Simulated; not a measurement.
# Infrared spectrum of TlBr from first principles

TlBr (space group Pm3̄m, No. 221), with a = 3.980 Å. The modes were computed with PBE by density-functional perturbation theory on 2 × 2 × 2 wavevectors (a plane-wave cutoff of 420 eV and 8 × 8 × 8 k-points). Each line is drawn with a width of 4 cm⁻¹, chosen for the plot; the lines are those of transverse modes, and the longitudinal ones of polar modes lie higher.

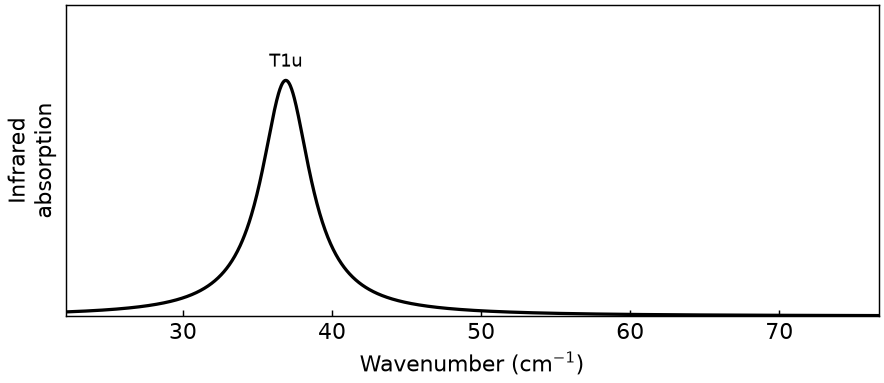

With two atoms in the primitive cell there are 3 optical modes. The two transverse ones lie at 36.9 cm⁻¹; the longitudinal one is lifted by its electric field.

The lowest polar modes of TlBr at the zone centre depend strongly on volume, functional and k-points, so their values here are no measure of the real ones.

Cost of the run (DFPT phonons, PBE, TlBr, 2 atoms, k-mesh 8×8×8, cutoff 420 eV, q-mesh 2×2×2): 29 s of wall time on 4 threads of Arm Neoverse V2, shared host.
